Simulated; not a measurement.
# LaMgNi4 (F-43m): O as an interstitial, part 2 of 2

What happens around O as an interstitial in LaMgNi4 (F-43m)? The defect sits in a supercell of 24 host atoms, whose cell is held.

DFT PBEsol, scalar-relativistic, plane waves, PAW.

**4. More of the same log: O_i, charge +0, atoms relaxed at the host's cell**

Output, continued:

```text
  k-point 0: bands = ["-87.2303", "-87.2271", "-87.2267", "-87.1836", "-87.1805", "-87.1804", "-87.1728", "-87.1727", "-87.1701", "-87.1440", "-87.1378", "-87.1374", "-87.0757", "-87.0756", "-87.0752", "-87.0341", "-59.4586", "-59.4449", "-59.4439", "-59.4431", "-47.9517", "-47.9083", "-47.9080", "-47.8782", "-47.8548", "-47.8546", "-47.8230", "-47.7937", "-47.7934", "-47.7873", "-47.7871", "-47.7769", "-47.7518", "-47.7351", "-47.7349", "-47.7254", "-47.7252", "-47.7249", "-47.7187", "-47.7087", "-47.7049", "-47.7048", "-47.7023", "-47.7022", "-47.6860", "-47.6815", "-47.6815", "-47.6781", "-47.6598", "-47.6598", "-47.6500", "-47.6499", "-47.6460", "-47.6447", "-47.6378", "-47.6375", "-47.6211", "-47.6145", "-47.6143", "-47.5981", "-47.5885", "-47.5883", "-47.5861", "-47.5857", "-47.5727", "-47.5726", "-47.5078", "-47.5078", "-26.4435", "-26.4001", "-26.4001", "-26.3964", "-26.3955", "-26.3953", "-26.3947", "-26.3943", "-26.3936", "-26.3910", "-26.3898", "-26.3891", "-16.0464", "-16.0306", "-16.0300", "-15.9747", "-4.4797", "-0.2860", "-0.2859", "-0.2385", "-0.1478", "-0.1477", "-0.1336", "-0.1334", "-0.1321", "-0.0920", "-0.0659", "-0.0657", "0.0868", "8.2189", "8.4940", "9.3156", "9.3180", "10.2752", "10.2757", "10.9684", "11.4023", "11.4027", "11.4055", "11.6647", "11.6653", "11.6888", "11.9218", "12.0328", "12.0330", "12.2872", "12.6094", "12.6099", "12.6639", "12.6641", "12.7270", "12.7780", "12.7785", "12.8074", "12.8699", "12.8706", "12.9507", "12.9508", "12.9534", "13.0457", "13.0459", "13.0652", "13.2058", "13.2137", "13.2137", "13.2210", "13.2215", "13.3065", "13.3071", "13.3289", "13.3600", "13.3884", "13.3982", "13.3985", "13.4055", "13.4197", "13.4200", "13.6093", "13.6317", "13.6322", "13.7021", "13.7244", "13.7728", "13.7733", "13.8147", "13.8152", "13.8941", "13.9217", "13.9221", "14.0063", "14.1026", "14.1204", "14.1206", "14.3336", "14.3341", "14.4224", "14.4229", "14.5009", "14.5225", "14.5231", "14.5236", "14.5435", "14.5440", "14.5581", "14.6046", "14.6048", "14.6282", "14.6576", "14.6580", "14.7006", "14.7330", "14.7336", "14.7972", "14.9008", "14.9569", "14.9573", "15.2004", "15.2008", "15.3840", "15.3848", "15.5087", "15.5473", "15.5473", "15.6134", "15.8284", "16.2436", "16.2440", "16.5009", "16.9524", "16.9530", "16.9952", "17.1252", "17.1255", "17.2166", "17.7272", "17.7279", "18.4260", "18.4591", "18.4977", "18.4979", "18.5601", "18.5657", "18.5658", "18.5698", "18.6255", "18.6257", "18.6728", "18.6891", "18.6895", "18.7526", "18.7530", "18.7729", "18.7730", "18.7858", "18.8123", "18.8212", "18.8498", "18.8499", "18.8631"]
  k-point 1: bands = ["-87.2303", "-87.2271", "-87.2267", "-87.1833", "-87.1808", "-87.1804", "-87.1728", "-87.1727", "-87.1701", "-87.1440", "-87.1378", "-87.1374", "-87.0756", "-87.0756", "-87.0753", "-87.0341", "-59.4586", "-59.4449", "-59.4439", "-59.4431", "-47.9444", "-47.9193", "-47.9077", "-47.8777", "-47.8553", "-47.8540", "-47.8226", "-47.7924", "-47.7906", "-47.7867", "-47.7865", "-47.7791", "-47.7508", "-47.7359", "-47.7314", "-47.7269", "-47.7262", "-47.7230", "-47.7214", "-47.7123", "-47.7062", "-47.7043", "-47.7024", "-47.6999", "-47.6893", "-47.6877", "-47.6801", "-47.6742", "-47.6615", "-47.6587", "-47.6490", "-47.6455", "-47.6454", "-47.6426", "-47.6356", "-47.6351", "-47.6257", "-47.6154", "-47.6143", "-47.5990", "-47.5882", "-47.5879", "-47.5868", "-47.5828", "-47.5755", "-47.5731", "-47.5080", "-47.5079", "-26.4435", "-26.4001", "-26.4001", "-26.3964", "-26.3955", "-26.3953", "-26.3947", "-26.3943", "-26.3936", "-26.3910", "-26.3898", "-26.3891", "-16.0433", "-16.0332", "-16.0300", "-15.9749", "-4.4839", "-0.2612", "-0.2548", "-0.2206", "-0.1737", "-0.1647", "-0.1313", "-0.1311", "-0.1234", "-0.1202", "-0.0912", "-0.0796", "0.1063", "8.3821", "8.7234", "9.2534", "9.3369", "9.8491", "10.5168", "10.9899", "11.3760", "11.4006", "11.4670", "11.5328", "11.5774", "11.7897", "11.9703", "12.0835", "12.0942", "12.1916", "12.3894", "12.3946", "12.4798", "12.5852", "12.6585", "12.6865", "12.7922", "12.8426", "12.8708", "12.9006", "12.9268", "12.9648", "12.9903", "13.0040", "13.0063", "13.0287", "13.0749", "13.1270", "13.1841", "13.2006", "13.2097", "13.2525", "13.2593", "13.3136", "13.3407", "13.3769", "13.4111", "13.4257", "13.4829", "13.4894", "13.6081", "13.6260", "13.6818", "13.7516", "13.7734", "13.8474", "13.8646", "13.8771", "13.9111", "13.9741", "14.0227", "14.0386", "14.0921", "14.1539", "14.1638", "14.2194", "14.2290", "14.2602", "14.2900", "14.3255", "14.3433", "14.3854", "14.4099", "14.4439", "14.4489", "14.4665", "14.4713", "14.5266", "14.5823", "14.6363", "14.6663", "14.6683", "14.7237", "14.7448", "14.7721", "14.7743", "14.8393", "14.8557", "14.8873", "14.9656", "14.9803", "15.0535", "15.0826", "15.2118", "15.2318", "15.3399", "15.6070", "15.7772", "15.9121", "16.0852", "16.1380", "16.5115", "16.6715", "16.9957", "17.0417", "17.1895", "17.3778", "17.8470", "17.9174", "18.0585", "18.0798", "18.2188", "18.4422", "18.4807", "18.5696", "18.5749", "18.6111", "18.6501", "18.6504", "18.6956", "18.7078", "18.7244", "18.7509", "18.7571", "18.7719", "18.7970", "18.8040", "18.8153", "18.8330", "18.8366", "18.8575", "18.8914", "18.9105"]
  k-point 2: bands = ["-87.2303", "-87.2271", "-87.2268", "-87.1833", "-87.1808", "-87.1804", "-87.1728", "-87.1727", "-87.1701", "-87.1440", "-87.1378", "-87.1374", "-87.0757", "-87.0755", "-87.0753", "-87.0341", "-59.4586", "-59.4449", "-59.4439", "-59.4431", "-47.9444", "-47.9190", "-47.9080", "-47.8776", "-47.8552", "-47.8542", "-47.8226", "-47.7922", "-47.7906", "-47.7869", "-47.7865", "-47.7791", "-47.7508", "-47.7360", "-47.7312", "-47.7269", "-47.7264", "-47.7229", "-47.7214", "-47.7122", "-47.7061", "-47.7044", "-47.7024", "-47.6999", "-47.6893", "-47.6877", "-47.6801", "-47.6742", "-47.6615", "-47.6587", "-47.6491", "-47.6455", "-47.6454", "-47.6426", "-47.6357", "-47.6350", "-47.6257", "-47.6154", "-47.6143", "-47.5989", "-47.5882", "-47.5878", "-47.5868", "-47.5828", "-47.5754", "-47.5731", "-47.5080", "-47.5079", "-26.4435", "-26.4001", "-26.4001", "-26.3964", "-26.3955", "-26.3953", "-26.3947", "-26.3943", "-26.3936", "-26.3910", "-26.3898", "-26.3891", "-16.0434", "-16.0327", "-16.0304", "-15.9749", "-4.4839", "-0.2612", "-0.2548", "-0.2206", "-0.1735", "-0.1648", "-0.1316", "-0.1310", "-0.1235", "-0.1204", "-0.0911", "-0.0794", "0.1064", "8.3821", "8.7234", "9.2536", "9.3365", "9.8493", "10.5173", "10.9902", "11.3760", "11.4004", "11.4670", "11.5327", "11.5771", "11.7898", "11.9703", "12.0834", "12.0943", "12.1914", "12.3893", "12.3949", "12.4799", "12.5852", "12.6587", "12.6863", "12.7919", "12.8431", "12.8707", "12.9006", "12.9266", "12.9647", "12.9904", "13.0039", "13.0061", "13.0288", "13.0749", "13.1270", "13.1841", "13.2008", "13.2094", "13.2524", "13.2593", "13.3135", "13.3410", "13.3767", "13.4110", "13.4256", "13.4831", "13.4894", "13.6078", "13.6266", "13.6814", "13.7515", "13.7731", "13.8476", "13.8644", "13.8769", "13.9106", "13.9743", "14.0227", "14.0383", "14.0921", "14.1540", "14.1638", "14.2193", "14.2291", "14.2601", "14.2902", "14.3256", "14.3433", "14.3851", "14.4099", "14.4443", "14.4489", "14.4664", "14.4714", "14.5268", "14.5822", "14.6364", "14.6658", "14.6683", "14.7241", "14.7451", "14.7725", "14.7742", "14.8393", "14.8558", "14.8869", "14.9656", "14.9802", "15.0533", "15.0826", "15.2119", "15.2321", "15.3401", "15.6068", "15.7771", "15.9125", "16.0849", "16.1380", "16.5116", "16.6716", "16.9956", "17.0416", "17.1896", "17.3780", "17.8471", "17.9173", "18.0587", "18.0800", "18.2185", "18.4420", "18.4808", "18.5696", "18.5745", "18.6115", "18.6498", "18.6505", "18.6956", "18.7080", "18.7245", "18.7508", "18.7569", "18.7719", "18.7973", "18.8038", "18.8152", "18.8328", "18.8366", "18.8574", "18.8918", "18.9104"]
  k-point 13: bands = ["-87.2303", "-87.2271", "-87.2267", "-87.1830", "-87.1808", "-87.1808", "-87.1727", "-87.1727", "-87.1701", "-87.1440", "-87.1378", "-87.1373", "-87.0758", "-87.0754", "-87.0753", "-87.0341", "-59.4586", "-59.4449", "-59.4439", "-59.4431", "-47.9396", "-47.9210", "-47.9111", "-47.8807", "-47.8580", "-47.8536", "-47.8183", "-47.7924", "-47.7912", "-47.7838", "-47.7837", "-47.7807", "-47.7472", "-47.7348", "-47.7310", "-47.7294", "-47.7292", "-47.7220", "-47.7186", "-47.7146", "-47.7128", "-47.7052", "-47.6991", "-47.6950", "-47.6887", "-47.6885", "-47.6847", "-47.6730", "-47.6629", "-47.6557", "-47.6508", "-47.6492", "-47.6427", "-47.6422", "-47.6384", "-47.6301", "-47.6273", "-47.6157", "-47.6147", "-47.5988", "-47.5884", "-47.5882", "-47.5866", "-47.5815", "-47.5785", "-47.5707", "-47.5079", "-47.5078", "-26.4435", "-26.4001", "-26.4001", "-26.3964", "-26.3955", "-26.3953", "-26.3947", "-26.3943", "-26.3936", "-26.3910", "-26.3898", "-26.3891", "-16.0394", "-16.0335", "-16.0331", "-15.9751", "-4.4932", "-0.2919", "-0.2623", "-0.2530", "-0.1878", "-0.1599", "-0.1317", "-0.1020", "-0.0988", "-0.0927", "-0.0854", "-0.0693", "0.0974", "8.4535", "9.0065", "9.1539", "9.6716", "10.2253", "10.2983", "10.6096", "10.9770", "11.0089", "11.1707", "11.5795", "11.8962", "11.9381", "12.0823", "12.0872", "12.1332", "12.2298", "12.3472", "12.3503", "12.5221", "12.6100", "12.6500", "12.6831", "12.7139", "12.7240", "12.7889", "12.8140", "12.9024", "12.9656", "12.9840", "12.9857", "12.9954", "13.0347", "13.0698", "13.1550", "13.1889", "13.2164", "13.2453", "13.2766", "13.2993", "13.3392", "13.3708", "13.4052", "13.4317", "13.4377", "13.4880", "13.4884", "13.5403", "13.5749", "13.6505", "13.6946", "13.7015", "13.7222", "13.7753", "13.7792", "13.8467", "13.8933", "13.9382", "13.9616", "13.9662", "14.0305", "14.0962", "14.1104", "14.1364", "14.1522", "14.2672", "14.3796", "14.3990", "14.4404", "14.4471", "14.4588", "14.4948", "14.4967", "14.5147", "14.5740", "14.5865", "14.6245", "14.6356", "14.6571", "14.6601", "14.6897", "14.8054", "14.8176", "14.8380", "14.9820", "14.9828", "15.1504", "15.2308", "15.2840", "15.3143", "15.3781", "15.4985", "15.5452", "15.7646", "16.0602", "16.0746", "16.2142", "16.4352", "16.4843", "16.5501", "16.6314", "16.7145", "17.4292", "17.5113", "17.6581", "17.7722", "17.8800", "17.9821", "18.0570", "18.1017", "18.4022", "18.4981", "18.5198", "18.5307", "18.5930", "18.6223", "18.6323", "18.6927", "18.7152", "18.7328", "18.7721", "18.7774", "18.7787", "18.7957", "18.8202", "18.8323", "18.8460", "18.8517", "18.8749", "18.8767"]
--- Relaxed structure (9 steps of the walk, 9 accepted, 0 SCFs on fresh bases) ---
  F+E_penalty+E_count = -125740.48665297 eV   max|allowed force component| = 1.809e-2 eV/Å
  atoms:
    - { symbol: La, position: [0.01583128077945765, 0.014422140457129331, 0.023040336481229096] }
    - { symbol: La, position: [0.504756211028295, 0.5033047581663699, -0.016392668709290358] }
    - { symbol: La, position: [0.504652786798711, -0.025148667489574117, 0.5119313164939082] }
    - { symbol: La, position: [-0.023622576904189944, 0.5032387916511132, 0.5119525697614439] }
    - { symbol: Mg, position: [0.7845919909642441, 0.7832117588571258, 0.7917980223626199] }
    - { symbol: Mg, position: [0.24775092575476967, 0.24613843813376723, 0.7406995640319516] }
    - { symbol: Mg, position: [0.24763834526555803, 0.7318938126357867, 0.25476281789029226] }
    - { symbol: Mg, position: [0.7333525557319582, 0.24617785945735454, 0.2548780577691825] }
    - { symbol: Ni, position: [0.6205082191664671, 0.11812007212663318, 0.8830540613747422] }
    - { symbol: Ni, position: [0.11947784637777176, 0.6191519909775745, 0.8830802681639871] }
    - { symbol: Ni, position: [0.12541568864470914, 0.1239575619855481, 0.38933735531260066] }
    - { symbol: Ni, position: [0.6189344686867253, 0.6173977502928464, 0.3564073939892766] }
    - { symbol: Ni, position: [0.38218163849780645, 0.12398468220535536, 0.13271183779688106] }
    - { symbol: Ni, position: [0.8757971815059243, 0.6191012834492916, 0.12678577685701492] }
    - { symbol: Ni, position: [0.8757317568940878, 0.11811171808248772, 0.6276880342863139] }
    - { symbol: Ni, position: [0.3489911661776117, 0.6175015875144727, 0.6261135362922277] }
    - { symbol: Ni, position: [0.6205489365750464, 0.8743941125185619, 0.12682940985819857] }
    - { symbol: Ni, position: [0.12542197517190684, 0.38079826661733673, 0.1326392733148156] }
    - { symbol: Ni, position: [0.11949300444125656, 0.874365891496412, 0.6277177463151937] }
    - { symbol: Ni, position: [0.6189388863035401, 0.34768249522907185, 0.6260140869693703] }
    - { symbol: Ni, position: [0.361675240634249, 0.8792854280922582, 0.8879543903560537] }
    - { symbol: Ni, position: [0.8806631228707373, 0.36024252902148995, 0.8878646764654254] }
    - { symbol: Ni, position: [0.8805829999531113, 0.8791388522775408, 0.368981283844725] }
    - { symbol: Ni, position: [0.3703259356058373, 0.3687560115544571, 0.3774319812581369] }
    - { symbol: O, position: [0.626721306574407, 0.6255213054895893, 0.6341680692636993] }
```

Wall time 3.6 min (8 threads of Intel Xeon Platinum 8259CL at 2.50GHz (Skylake/Cascade Lake), shared host); peak memory 3.6 GiB.

Step by step:

```csv
step,energy from step 1 (eV/cell),largest force component (eV/Å)
1,0.0000,7.0554
2,-1.6622,3.7026
3,-2.3817,1.8522
4,-2.7797,0.6770
5,-3.0179,0.5484
6,-3.1885,0.3118
7,-3.2686,0.1909
8,-3.2771,0.0185
9,-3.2771,0.0181
```

Step 1 is the start. Step 9 solves the same geometry again.

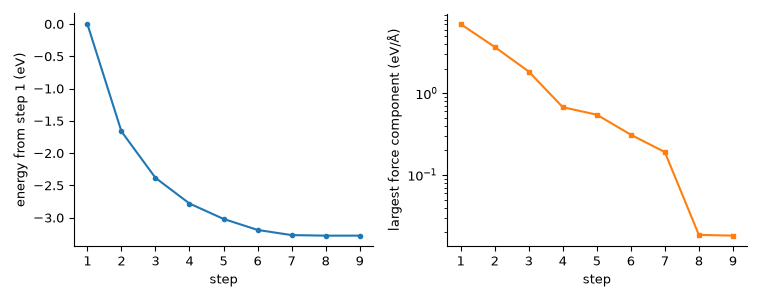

Energy and largest force along the relaxation.

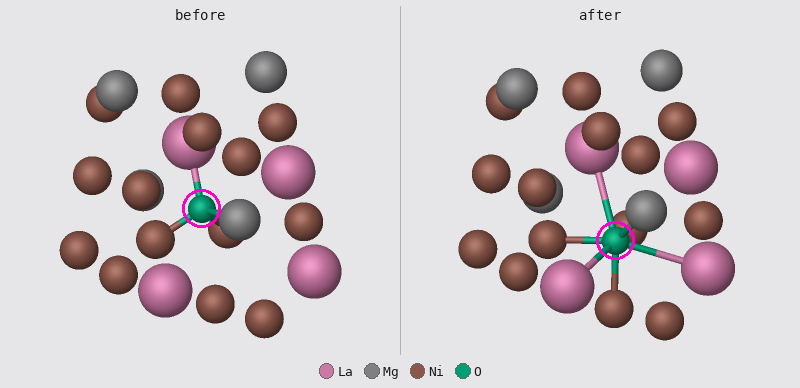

The structure before (left) and after (right), drawn at the same scale. Each atom of the cell is drawn once, at one copy chosen for all pictures, so bonds across the cell's faces may be missing.

Largest move: O25, 1.01 Å.

It ends with free energy -125740.487 eV, no gap on the mesh.

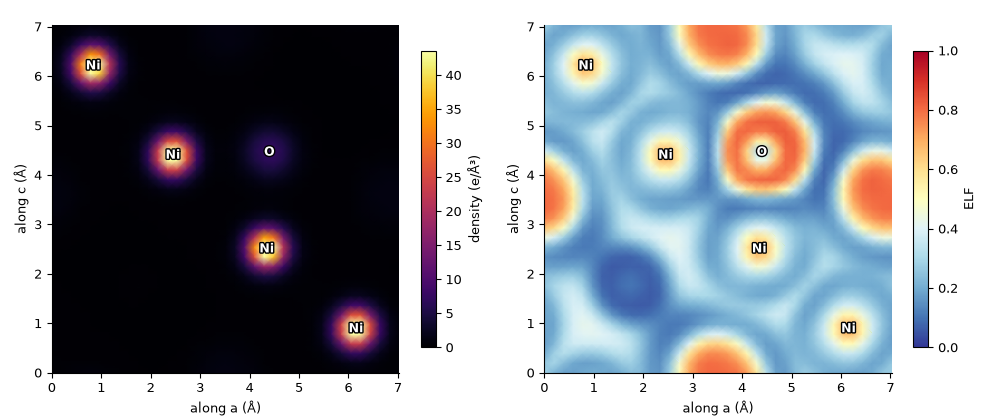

Density (left) and ELF (right) in a lattice plane of the grid's cell (edges 7.03 and 7.03 Å, at 0.617 of the third edge), which holds Ni and O. Only atoms in the plane are labelled; the density scale stops at 43.60 e/Å³. Both are smooth fields of the valence electrons: close to the nuclei they are not physical.

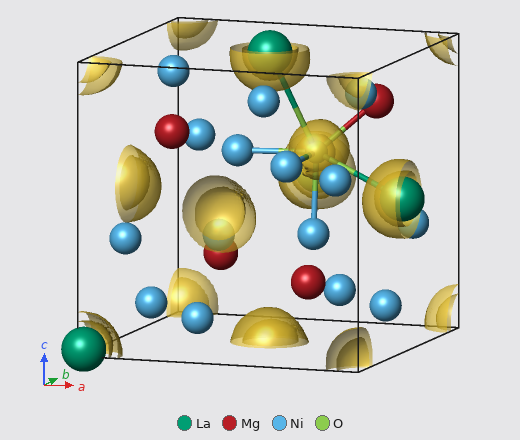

Surface of ELF = 0.78, drawn in one cell.

Outside the cores ELF peaks at 0.84 in the shell around O, 0.6 Å from O.

**5. The neighbours**

| state | neighbours of the first change (round the atom where it ends) | largest move from the ideal sites (Å) | cell moment (μB) | gap on the mesh (eV) |
| --- | --- | --- | --- | --- |
| ideal sites | 2 Ni at 1.69, 1 Mg at 1.74, 1 La at 1.91 Å |  | 0.00 |  |
| charge 0 | 1 Mg at 1.92, 3 Ni at 1.95 Å | 1.00 | 0.00 | none |

**6. What came out**

What follows sums up all 2 parts.

| quantity | value |
| --- | --- |
| formation energy, neutral | -2.23 eV |
| largest move, neutral | 1.00 Å |

With atoms taken from and given to the elements' standard states, the neutral defect gains 2.23 eV; that is one limit of the chemical potentials, and it holds no correction for gases. A gain means that this limit lies outside the range in which the host is stable, or that the atom binds strongly. A cell of 24 atoms is small: the defect feels its images, and no test of size was made. Spin–orbit coupling is left out.

No run allows spin polarisation, though the cell holds Ni.
